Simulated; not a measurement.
## ThSiO4 (I4_1/amd): Te_Si, q = +1

One charge state (+1) of a substitutional impurity in ThSiO4 (I4_1/amd), run in a cell of 48 host atoms with 1 Si taken out and 1 Te put in.

Main program and level: unnamed code; plane-wave PAW DFT, PBEsol; relaxation and single points of a defect supercell at fixed charge in a uniform background.

## 1. The structure

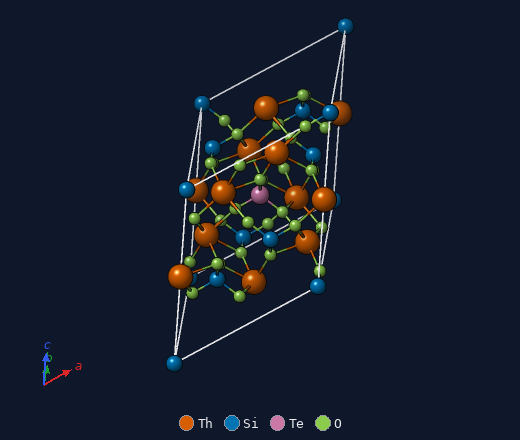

The starting structure, seen slightly off an axis (thorium orange, silicon blue, tellurium pink, oxygen green). Bonds to atoms that aren't drawn are left out. Some periodic images of atoms are drawn too.

The cell holds 48 atoms: 8 Th, 7 Si, 1 Te and 32 O. Its edges and angles: a = 9.515 Å, b = 9.515 Å, c = 10.083 Å, α = 58.0°, β = 58.0°, γ = 64.0°. It derives from ThSiO4 (space group I4_1/amd). Nearest the centre at fractional (0.500, 0.500, 0.500): Te11 at 0.00 Å, O18 at 1.64 Å, O31 at 1.64 Å, O34 at 1.64 Å, O47 at 1.64 Å, Th4 at 3.15 Å, Th2 at 3.15 Å, O38 at 3.49 Å. The cell carries charge +1.

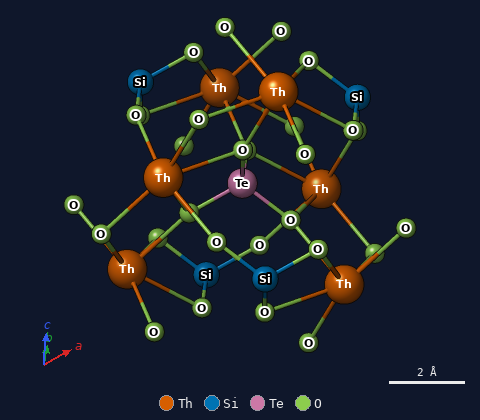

The atoms within 5 Å of the centre.

Known beforehand: the electronic dielectric constant, (3.70, 3.70, 3.93), and the static one, (13.47, 13.47, 11.97), from a response run on this crystal (DFPT, PBEsol) at that run's own cell.

The cell's shortest repeat is 9.5 Å.

The run is spin-polarised, with the moment locked to 1 μB.

## 2. Geometry, PBEsol

Random displacements of about 0.05 Å break the site symmetry at the start, so that the relaxation can reach a distorted minimum if there is one. Forces are taken at one point at (¼, ¼, ¼). The cell holds 1 electron fewer than the neutral one, with a uniform background that keeps it neutral on the whole. The electron count is odd, so at least one spin is unpaired; this run locks the moment at 1 μB.

Input file qp1_M1.relax/input.yaml:

```yaml
crystal:
  lattice:
    - [0.0, 7.12975487, 6.30160584]
    - [7.12975487, 0.0, 6.30160584]
    - [7.12975487, 7.12975487, 0.0]
  atoms:
    - { symbol: Th, position: [0.0, 0.0, 0.5] }
    - { symbol: Th, position: [0.25, 0.25, 0.75] }
    - { symbol: Th, position: [0.5, 0.5, 0.0] }
    - { symbol: Th, position: [0.75, 0.75, 0.25] }
    - { symbol: Th, position: [0.125, 0.625, 0.375] }
    - { symbol: Th, position: [0.375, 0.875, 0.625] }
    - { symbol: Th, position: [0.625, 0.125, 0.875] }
    - { symbol: Th, position: [0.875, 0.375, 0.125] }
    - { symbol: Si, position: [0.0, 0.0, 0.0] }
    - { symbol: Si, position: [0.25, 0.25, 0.25] }
    - { symbol: Si, position: [0.5, 0.5, 0.5] }
    - { symbol: Si, position: [0.75, 0.75, 0.75] }
    - { symbol: Si, position: [0.125, 0.625, 0.875] }
    - { symbol: Si, position: [0.375, 0.875, 0.125] }
    - { symbol: Si, position: [0.625, 0.125, 0.375] }
    - { symbol: Si, position: [0.875, 0.375, 0.625] }
    - { symbol: O, position: [0.24484005, 0.42207044, 0.25515995] }
    - { symbol: O, position: [0.49484005, 0.67207044, 0.50515995] }
    - { symbol: O, position: [0.74484005, 0.92207044, 0.75515995] }
    - { symbol: O, position: [0.99484005, 0.17207044, 0.00515995] }
    - { symbol: O, position: [0.11984005, 0.79707044, 0.70292956] }
    - { symbol: O, position: [0.36984005, 0.04707044, 0.95292956] }
    - { symbol: O, position: [0.61984005, 0.29707044, 0.20292956] }
    - { symbol: O, position: [0.86984005, 0.54707044, 0.45292956] }
    - { symbol: O, position: [0.04707044, 0.36984005, 0.63015995] }
    - { symbol: O, position: [0.29707044, 0.61984005, 0.88015995] }
    - { symbol: O, position: [0.54707044, 0.86984005, 0.13015995] }
    - { symbol: O, position: [0.79707044, 0.11984005, 0.38015995] }
    - { symbol: O, position: [0.17207044, 0.99484005, 0.82792956] }
    - { symbol: O, position: [0.42207044, 0.24484005, 0.07792956] }
    - { symbol: O, position: [0.67207044, 0.49484005, 0.32792956] }
    - { symbol: O, position: [0.92207044, 0.74484005, 0.57792956] }
    - { symbol: O, position: [0.07792956, 0.25515995, 0.24484005] }
    - { symbol: O, position: [0.32792956, 0.50515995, 0.49484005] }
    - { symbol: O, position: [0.57792956, 0.75515995, 0.74484005] }
    - { symbol: O, position: [0.82792956, 0.00515995, 0.99484005] }
    - { symbol: O, position: [0.20292956, 0.88015995, 0.29707044] }
    - { symbol: O, position: [0.45292956, 0.13015995, 0.54707044] }
    - { symbol: O, position: [0.70292956, 0.38015995, 0.79707044] }
    - { symbol: O, position: [0.95292956, 0.63015995, 0.04707044] }
    - { symbol: O, position: [0.13015995, 0.45292956, 0.86984005] }
    - { symbol: O, position: [0.38015995, 0.70292956, 0.11984005] }
    - { symbol: O, position: [0.63015995, 0.95292956, 0.36984005] }
    - { symbol: O, position: [0.88015995, 0.20292956, 0.61984005] }
    - { symbol: O, position: [0.00515995, 0.82792956, 0.17207044] }
    - { symbol: O, position: [0.25515995, 0.07792956, 0.42207044] }
    - { symbol: O, position: [0.50515995, 0.32792956, 0.67207044] }
    - { symbol: O, position: [0.75515995, 0.57792956, 0.92207044] }
  supercell: [1, 1, 1]
  defects: [{ substitution: { at: 10, symbol: Te } }]
total_charge: 1
basis:
  ecutwfc: 420
  xc_grid: 2
hamiltonian:
  xc: pbesol
kpoints:
  mp_grid: { grid: [1, 1, 1], shift: [0.25, 0.25, 0.25] }
magnetization:
  spin_polarized: true
  initial_magnetization: 1
  spin_locking: { lock_magnetization: hard }
scf:
  occupations: { method: fixed }
  max_iter: 60
output:
  forces: true
  charged_corrections: { epsilon: [3.7, 3.7, 3.93], static_epsilon: [13.47, 13.47, 11.97] }
relax:
  f_tol: 0.02
  max_steps: 80
  random_displacement: { amplitude: 0.05, seed: 2287 }
checkpoint:
  write: "../qp1_M1.relax.run"
  compress: false
  write_wavefunctions: true
  write_every: 100000
```

Started as:

```
$ dft run input.yaml --threads 4 --pin off --max-ram 7536MiB --backend cpu --events-out ev --progress --plain --runs-dir out
```

Numbers of over 12 decimals in the logs are rounded to 6 here.

What it wrote:

```text
[... repeated set-up lines and file paths are left out, and long positions are rounded to six places ...]
Engine: dft, aarch64-unknown-linux-gnu
Pseudopotentials: kind: paw
Pseudopotential: Th, paw, valence charge 12, recommended cutoff 420 eV (normal), Th.paw
Pseudopotential: Si, paw, valence charge 4, recommended cutoff 420 eV (normal), Si.paw
Pseudopotential: Te, paw, valence charge 16, recommended cutoff 420 eV (normal), Te.paw
Pseudopotential: O, paw, valence charge 6, recommended cutoff 420 eV (normal), O.paw
Functional definition: PBEsol
  exchange = pbesol_x
  correlation = pbesol_c
Crystal: 48 atoms, lattice volume = 640.664 Å³
Basis set: ecut = 420 eV, 12505 PW (Γ), exchange–correlation on 128×128×144 points (8 copies of the dense FFT grid, shifted against one another)
Bands: 214, of which v1, the nominal top of the filled ones, is band 166 counted from 1 (165 counted from 0)
Symmetry: 1 space group operations
k-points: 1
Non-local potential: Th, projectors of the file, l = 0: 3, l = 1: 2, l = 2: 2, l = 3: 3
Non-local potential: Si, projectors of the file, l = 0: 2, l = 1: 2, l = 2: 2
Non-local potential: Te, projectors of the file, l = 0: 2, l = 1: 2, l = 2: 2, l = 3: 2
Non-local potential: O, projectors of the file, l = 0: 2, l = 1: 2, l = 2: 1
PAW form: soft (Blöchl's): semilocal exchange-correlation on the pseudo side does not see the compensation charge
PAW frozen core: Th, regenerated for the run's functional, and the local potential with it (the file was generated under x = pbe(κ = 0.804, μ = 0.219515), c = pbe(β = 0.066725))
PAW frozen core: Si, regenerated for the run's functional, and the local potential with it (the file was generated under x = pbe(κ = 0.804, μ = 0.219515), c = pbe(β = 0.066725))
PAW frozen core: Te, regenerated for the run's functional, and the local potential with it (the file was generated under x = pbe(κ = 0.804, μ = 0.219515), c = pbe(β = 0.066725))
PAW frozen core: O, regenerated for the run's functional, and the local potential with it (the file was generated under x = pbe(κ = 0.804, μ = 0.219515), c = pbe(β = 0.066725))
PAW one-centre angular grid: Th, 590 points (default); XC on 64 Gauss nodes
PAW one-centre angular grid: Si, 110 points (default); XC on 64 Gauss nodes
PAW one-centre angular grid: Te, 590 points (default); XC on 64 Gauss nodes
PAW one-centre angular grid: O, 110 points (default); XC on 64 Gauss nodes
Initial density: superposition of atomic densities (chi_scale 0.1, normalization cell, long waves kept (reshape's long-wave potential 0.08 eV rms))
Starting moments: Σ|m| = 1 μB on 48 of 48 sites
Initial wavefunctions: pseudopotential atomic-orbital guess
Functional: x = pbesol(κ = 0.804, μ = 0.123457), c = pbesol(β = 0.046)
SCF iter   1: F=—  HF=-133740.553265 eV  |F-HF|=—  |Δ(HF+E_count)|=         —  Δρ=3.84e-2 (↑3.84e-2 ↓3.65e-2)  dr2=5.81e1  dr2_m=2.69e-1  M=1.000 μB ∫|m|=1.057 μB  β_m=0.30  ethr=3.10e-3  ⟨swp⟩=4.0  Hψ=1394  notcnv=0  defer=80
preconditioner: auto → Resta (q_TF=auto, 2.444 Å⁻¹)  ε∞=5.5  [insulator: Δε(μ)=0.124 eV  Ē_g=12.119 eV  n_scr=160 (ndim 8)  ℏωp=25.6 eV  f_vac=0.000  ε∞_Penn≈5.5]
spin=Collinear: Resta preconditioning applied to the charge; magnetization (m = ρ↑ − ρ↓) channel mixes plain (no charge-response kernel on spin).
SCF iter   2: F=—  HF=-133731.007603 eV  |F-HF|=—  |Δ(HF+E_count)|=    9.55e0  Δρ=2.57e-2 (↑2.57e-2 ↓2.44e-2)  dr2=2.74e1  dr2_m=1.22e-1  M=1.000 μB ∫|m|=1.045 μB  β_m=0.52  ethr=3.10e-3  ⟨swp⟩=4.0  Hψ=700  notcnv=0  defer=80
SCF iter   3: F=—  HF=-133725.100840 eV  |F-HF|=—  |Δ(HF+E_count)|=    5.91e0  Δρ=1.73e-2 (↑1.73e-2 ↓9.27e-3)  dr2=6.40e0  dr2_m=2.95e-1  M=1.000 μB ∫|m|=1.061 μB  β_m=0.48  ethr=3.10e-3  ⟨swp⟩=7.5  Hψ=1187  notcnv=0  defer=84
SCF iter   4: F=—  HF=-133724.500302 eV  |F-HF|=—  |Δ(HF+E_count)|=   6.01e-1  Δρ=9.89e-3 (↑9.89e-3 ↓4.45e-3)  dr2=1.37e0  dr2_m=1.27e-1  M=1.000 μB ∫|m|=1.046 μB  β_m=0.72  ethr=1.93e-3  ⟨swp⟩=5.5  Hψ=621  notcnv=0  defer=91
SCF iter   5: F=—  HF=-133724.341051 eV  |F-HF|=—  |Δ(HF+E_count)|=   1.59e-1  Δρ=3.79e-3 (↑3.79e-3 ↓2.90e-3)  dr2=3.04e-1  dr2_m=9.99e-3  M=1.000 μB ∫|m|=1.048 μB  β_m=0.74  ethr=4.13e-4  ⟨swp⟩=5.5  Hψ=739  notcnv=0  defer=93
SCF iter   6: F=—  HF=-133724.329318 eV  |F-HF|=—  |Δ(HF+E_count)|=   1.17e-2  Δρ=1.91e-3 (↑1.91e-3 ↓8.99e-4)  dr2=5.40e-2  dr2_m=4.92e-3  M=1.000 μB ∫|m|=1.054 μB  β_m=0.77  ethr=9.17e-5  ⟨swp⟩=5.5  Hψ=964  notcnv=0  defer=93
SCF iter   7: F=—  HF=-133724.325755 eV  |F-HF|=—  |Δ(HF+E_count)|=   3.56e-3  Δρ=1.02e-3 (↑1.02e-3 ↓4.99e-4)  dr2=1.47e-2  dr2_m=1.11e-3  M=1.000 μB ∫|m|=1.053 μB  β_m=0.88  ethr=1.63e-5  ⟨swp⟩=6.0  Hψ=671  notcnv=0  defer=93
SCF iter   8: F=—  HF=-133724.326915 eV  |F-HF|=—  |Δ(HF+E_count)|=   1.16e-3  Δρ=3.27e-4 (↑3.27e-4 ↓2.77e-4)  dr2=2.23e-3  dr2_m=4.63e-5  M=1.000 μB ∫|m|=1.052 μB  β_m=0.81  ethr=4.45e-6  ⟨swp⟩=6.0  Hψ=683  notcnv=0  defer=93
SCF iter   9: F=—  HF=-133724.327550 eV  |F-HF|=—  |Δ(HF+E_count)|=   6.35e-4  Δρ=8.53e-5 (↑8.53e-5 ↓7.79e-5)  dr2=1.50e-4  dr2_m=4.08e-6  M=1.000 μB ∫|m|=1.052 μB  β_m=0.82  ethr=6.75e-7  ⟨swp⟩=3.0  Hψ=651  notcnv=0  defer=93
SCF iter  10: F=—  HF=-133724.327591 eV  |F-HF|=—  |Δ(HF+E_count)|=   4.05e-5  Δρ=3.51e-5 (↑3.51e-5 ↓3.27e-5)  dr2=2.64e-5  dr2_m=2.90e-7  M=1.000 μB ∫|m|=1.052 μB  β_m=0.75  ethr=4.54e-8  ⟨swp⟩=2.5  Hψ=668  notcnv=0  defer=93
SCF iter  11: F=-133724.327591 eV  HF=-133724.327591 eV  |F-HF|=9.49e-8  |Δ(HF+E_count)|=   1.17e-7  Δρ=1.28e-5 (↑1.28e-5 ↓1.17e-5)  dr2=3.89e-6  dr2_m=3.65e-8  M=1.000 μB ∫|m|=1.052 μB  ethr=3.02e-9  ⟨swp⟩=5.0  Hψ=1339  notcnv=0
SCF 1 converged in 11 iterations: F = -133724.327591 eV  dr2 = 3.89e-6
  greatest PAW one-centre occupation: 1.002 electrons in one spin orbital (limit 2), on the Te atom at site 10 (counted from 0), in its partial waves of l = 2
relax step   1: F+E_penalty+E_count = -133724.32759075 eV  Δ(F+E_penalty+E_count) = +0.000e0 eV  max|allowed force component| = 1.387e1 eV/Å  Δτ_max = 0.0000 Å  (11 SCF iters, dr2 threshold 1.00e-5 eV, accepted)
[... the SCF cycles and remarks between the steps are left out from here to the last step ...]
relax step   2: F+E_penalty+E_count = -133729.98921457 eV  Δ(F+E_penalty+E_count) = -5.662e0 eV  max|allowed force component| = 3.284e0 eV/Å  Δτ_max = 0.1986 Å  (7 SCF iters, dr2 threshold 1.00e-4 eV, accepted)
relax step   3: F+E_penalty+E_count = -133731.19118391 eV  Δ(F+E_penalty+E_count) = -1.202e0 eV  max|allowed force component| = 9.875e-1 eV/Å  Δτ_max = 0.1196 Å  (6 SCF iters, dr2 threshold 1.00e-4 eV, accepted)
relax step   4: F+E_penalty+E_count = -133731.48995601 eV  Δ(F+E_penalty+E_count) = -2.988e-1 eV  max|allowed force component| = 4.314e-1 eV/Å  Δτ_max = 0.2000 Å  (7 SCF iters, dr2 threshold 6.09e-5 eV, accepted)
relax step   5: F+E_penalty+E_count = -133731.55208062 eV  Δ(F+E_penalty+E_count) = -6.212e-2 eV  max|allowed force component| = 5.562e-1 eV/Å  Δτ_max = 0.1113 Å  (7 SCF iters, dr2 threshold 1.68e-5 eV, accepted)
relax step   6: F+E_penalty+E_count = -133731.63535672 eV  Δ(F+E_penalty+E_count) = -8.328e-2 eV  max|allowed force component| = 3.840e-1 eV/Å  Δτ_max = 0.1030 Å  (6 SCF iters, dr2 threshold 5.91e-5 eV, accepted)
relax step   7: F+E_penalty+E_count = -133731.77018991 eV  Δ(F+E_penalty+E_count) = -1.348e-1 eV  max|allowed force component| = 4.019e-1 eV/Å  Δτ_max = 0.2000 Å  (7 SCF iters, dr2 threshold 7.03e-5 eV, accepted)
relax step   8: F+E_penalty+E_count = -133731.82102957 eV  Δ(F+E_penalty+E_count) = -5.084e-2 eV  max|allowed force component| = 6.710e-2 eV/Å  Δτ_max = 0.0864 Å  (6 SCF iters, dr2 threshold 7.70e-5 eV, accepted)
relax step   9: F+E_penalty+E_count = -133731.82280987 eV  Δ(F+E_penalty+E_count) = -1.780e-3 eV  max|allowed force component| = 3.804e-2 eV/Å  Δτ_max = 0.0235 Å  (9 SCF iters, accepted)
SCF iter   1: F=—  HF=-133731.823023 eV  |F-HF|=—  |Δ(HF+E_count)|=         —  Δρ=4.95e-4 (↑4.44e-4 ↓4.95e-4)  dr2=2.02e-3  dr2_m=8.39e-5  M=1.000 μB ∫|m|=1.088 μB  β_m=0.30  ethr=6.36e-6  ⟨swp⟩=6.0  Hψ=860  notcnv=0  defer=93
SCF iter   2: F=—  HF=-133731.822940 eV  |F-HF|=—  |Δ(HF+E_count)|=   8.33e-5  Δρ=3.52e-4 (↑3.17e-4 ↓3.52e-4)  dr2=1.05e-3  dr2_m=4.49e-5  M=1.000 μB ∫|m|=1.088 μB  β_m=0.65  ethr=6.10e-7  ⟨swp⟩=1.0  Hψ=444  notcnv=0  defer=93
SCF iter   3: F=—  HF=-133731.822862 eV  |F-HF|=—  |Δ(HF+E_count)|=   7.83e-5  Δρ=7.19e-5 (↑6.88e-5 ↓7.19e-5)  dr2=1.01e-4  dr2_m=4.46e-7  M=1.000 μB ∫|m|=1.088 μB  β_m=0.57  ethr=3.17e-7  ⟨swp⟩=2.5  Hψ=747  notcnv=0  defer=90
SCF iter   4: F=—  HF=-133731.822841 eV  |F-HF|=—  |Δ(HF+E_count)|=   2.09e-5  Δρ=1.86e-5 (↑1.74e-5 ↓1.86e-5)  dr2=5.64e-6  dr2_m=4.20e-8  M=1.000 μB ∫|m|=1.088 μB  β_m=0.69  ethr=3.04e-8  ⟨swp⟩=2.0  Hψ=645  notcnv=0  defer=88
SCF iter   5: F=—  HF=-133731.823589 eV  |F-HF|=—  |Δ(HF+E_count)|=   7.49e-4  Δρ=8.39e-6 (↑8.03e-6 ↓8.39e-6)  dr2=1.40e-6  dr2_m=5.93e-9  M=1.000 μB ∫|m|=1.088 μB  β_m=0.72  ethr=1.70e-9  ⟨swp⟩=2.0  Hψ=642  notcnv=0  defer=88
SCF iter   6: F=—  HF=-133731.823590 eV  |F-HF|=—  |Δ(HF+E_count)|=   2.73e-7  Δρ=4.10e-6 (↑3.73e-6 ↓4.10e-6)  dr2=3.47e-7  dr2_m=1.46e-9  M=1.000 μB ∫|m|=1.088 μB  β_m=0.66  ethr=4.24e-10  ⟨swp⟩=2.0  Hψ=645  notcnv=0  defer=88
SCF iter   7: F=-133731.823590 eV  HF=-133731.823590 eV  |F-HF|=1.63e-8  |Δ(HF+E_count)|=   6.81e-9  Δρ=1.10e-6 (↑1.09e-6 ↓1.10e-6)  dr2=2.57e-8  dr2_m=1.01e-10  M=1.000 μB ∫|m|=1.088 μB  ethr=3.02e-11  ⟨swp⟩=4.0  Hψ=1255  notcnv=0
SCF 10 converged in 7 iterations: F = -133731.823590 eV  dr2 = 2.57e-8
relax step  10: F+E_penalty+E_count = -133731.82358954 eV  Δ(F+E_penalty+E_count) = -7.797e-4 eV  max|allowed force component| = 9.771e-3 eV/Å  Δτ_max = 0.0158 Å  (7 SCF iters, accepted)
NSCF: frozen V_eff on 1 k-points
the band table was solved once a step of the walk had ended and its energy, with any forces and stress, was formed, with the checks that follow a solve (2162 applications of the Hamiltonian). They found nothing against the state; [...]
SCF converged after 7 iterations
Stability checked in part: among states of this total moment the steps that led to this state did not find it unstable. No probe was made; neither looks for a lower state of another moment (fixed_total_moment; see scf.lower_state_search)
Magnetization: 1.0000 μB (166.0000 up, 165.0000 down)
Absolute magnetization: 1.0922 μB (∫|ρ↑−ρ↓|, with the PAW one-centre terms)
Spin contamination: 0.0024 ħ² per cell (⟨S²⟩ above its minimum at these occupations)
Per-site moments (μB) at R_I (Å): [(1.4252533941454459e-5, 0.971391), (0.000393205, 0.971341), (8.467157697358783e-5, 0.968752), [... 45 left out ...]
Free energy (F): -133731.823590 eV
Harris-Foulkes:  -133731.823590 eV  (|F-HF|=1.63e-8)
Internal energy: -133731.823590 eV  (E = F + TS)
E sigma→0 (E₀):  -133731.823590 eV
Fermi energy:    8.510958 (↑ 8.510958, ↓ 7.920769) eV
--- Per-component energies (eV) ---
  E_band       = -570.987372
  E_kinetic    = 7970.553162
  E_local      = -16856.863818  (includes V_loc(G=0)·N_el)
  E_nonlocal   = 2673.489740
  E_hartree    = 6226.821546
  E_xc         = -5954.765301
  E_vxc        = -4882.400368  (∫ρ·V_xc dr)
  E_paw        = -107948.963078  (= ΣΔE_a)
  E_vpaw       = -1929.487852  (= ΣTr[D̂ρ^β])
  E_aug_tail   = 0.078939  (compensation charges beyond the density's cutoff)
  E_ewald      = -19844.998361
  E_core_change = 2.823582  (= ΣΔE_core)
  E_smearing   = -0.000000  (= −TS)
  E_closure    = 0.000000  (closes the sum)
  E_deformation_potential = 17.879707  (in the stress; not in F)
  Σ components = -133731.823590   (vs F -133731.823590, Δ=0.00e0)
--- Forces (eV/Å), atoms counted from 1 ---
  atom   1  Th     0.00018533     0.00093713     0.00267004
  atom   2  Th    -0.00300054     0.00407890    -0.00233270
  [... 1 atom left out ...]
  atom   4  Th    -0.00417740     0.00514869     0.00020129
  [... 6 atoms left out ...]
  atom  11  Te     0.00156905     0.00931250    -0.00897915
  [... 6 atoms left out ...]
  atom  18  O      0.00060427     0.00274239     0.00977101
  [... 8 atoms left out ...]
  atom  27  O      0.00056096     0.00080366    -0.00293990
  [... 3 atoms left out ...]
  atom  31  O     -0.00845725    -0.00457996     0.00109598
  [... 2 atoms left out ...]
  atom  34  O      0.00032011     0.00162948    -0.00110618
  [... 3 atoms left out ...]
  atom  38  O     -0.00204037     0.00035405     0.00085321
  [... 2 atoms left out ...]
  atom  41  O     -0.00733211    -0.00167684    -0.00086625
  [... 5 atoms left out ...]
  atom  47  O     -0.00293940    -0.00501629     0.00736206
  [... 1 atom left out ...]
  max |Σ_I F_I| component: 3.00e-5 eV/Å
--- Charged-cell corrections in eV (Makov–Payne, q = +1.000 e, ε = [13.470, 13.470, 11.970]) ---
  F (periodic)     = -133731.823590  (uncorrected; the corrections below are reported, never added to it)
  E_corr1          = +0.186262  (monopole, q²α_M/2ε̄L, of the cell on which ε is isotropic)
  F Makov-Payne    = -133731.637328  (F + E_corr1; no measured alignment; for a localised charge, not one spread in a band: unchecked)
  no potential alignment in this run, which stands beside a crystal: run the host's input off dft write-host-input, and read the two finished runs by dft place-levels (neither reads a slab, a wire or a sheet, whose cell leaves a vacuum)
--- Band table (eV) ---
  k-point 0 ↑: bands = ["-29.5068", "-29.4810", "-29.4048", "-29.3627", [... 206 left out ...] "14.2375", "14.2482", "14.2662", "14.2794"]
  k-point 0 ↓: bands = ["-29.4617", "-29.3998", "-29.3638", "-29.2998", [... 206 left out ...] "14.2399", "14.2518", "14.2697", "14.2818"]
--- Relaxed structure (10 steps of the walk, 10 accepted, 0 SCFs on fresh bases) ---
  F+E_penalty+E_count = -133731.82358954 eV   max|allowed force component| = 9.771e-3 eV/Å
  atoms:
    - { symbol: Th, position: [-0.000179, -6.691639469756668e-5, 0.498515] }
    - { symbol: Th, position: [0.240310, 0.240135, 0.760845] }
    [... 1 atom left out ...]
    - { symbol: Th, position: [0.759093, 0.759704, 0.241654] }
    [... 6 atoms left out ...]
    - { symbol: Te, position: [0.498605, 0.500781, 0.536399] }
    [... 6 atoms left out ...]
    - { symbol: O, position: [0.476968, 0.739623, 0.455698] }
    [... 8 atoms left out ...]
    - { symbol: O, position: [0.554689, 0.860960, 0.124994] }
    [... 3 atoms left out ...]
    - { symbol: O, position: [0.678726, 0.498491, 0.330133] }
    [... 2 atoms left out ...]
    - { symbol: O, position: [0.320587, 0.500365, 0.506917] }
    [... 3 atoms left out ...]
    - { symbol: O, position: [0.445574, 0.138367, 0.541816] }
    [... 2 atoms left out ...]
    - { symbol: O, position: [0.138003, 0.452279, 0.864382] }
    [... 5 atoms left out ...]
    - { symbol: O, position: [0.520719, 0.262212, 0.674584] }
    [... 1 atom left out ...]
```

Elapsed: 2.2 min, on 4 threads of Arm Neoverse V1, shared host; peak memory 1.8 GiB; 8.5 min of CPU time.

(Part 1 of 2 ends here.)

[Logs are printed without paths, hosts, clocks, repeated set-up lines and the standing remarks that a program may print on its own settings, such as how far it seeks lower states.]

[Hosts, paths, dates, database ids (printed as entryN), source tags and the programs' standing remarks are cut or masked in the printed files.]

[A defect's name tells the site on which it was built; relaxed atoms can leave that site.]

[For some hosts the program warned that the k-mesh of the response run may be too coarse for force constants and the static dielectric constant; such warnings are not shown here.]
